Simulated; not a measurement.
# Zone-centre vibrations of LiBr

LiBr in the hexagonal space group P6₃mc, with a = 4.047 Å and c = 6.484 Å. Zone-centre modes computed with LDA by linear response. Each line is drawn with a width of 8 cm⁻¹, chosen for the plot; the lines are those of transverse modes, and the longitudinal ones of polar modes lie higher.

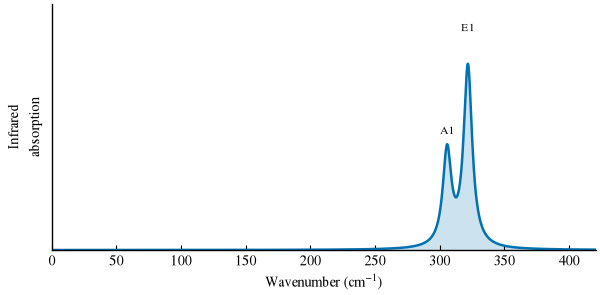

Of the 12 modes at the zone centre three are acoustic. The other 9 lie at six frequencies. In the infrared spectrum the E1 mode at 321.9 cm⁻¹ is the strongest.

| frequency (cm⁻¹) | modes | infrared (strongest = 100) |
| --- | --- | --- |
| 42.2 | 2 | 0 |
| 115.7 | 1 | 0 |
| 305.8 | 1 | 53 |
| 318.8 | 2 | 0 |
| 321.9 | 2 | 100 |
| 357.9 | 1 | 0 |

LiBr normally takes another structure (Fm3̄m).

Measured cost: 45 s on 4 threads of Arm Neoverse V2, shared host (DFPT phonons, LDA, LiBr, 4 atoms, k-mesh 6×6×4, cutoff 1006.8 eV).
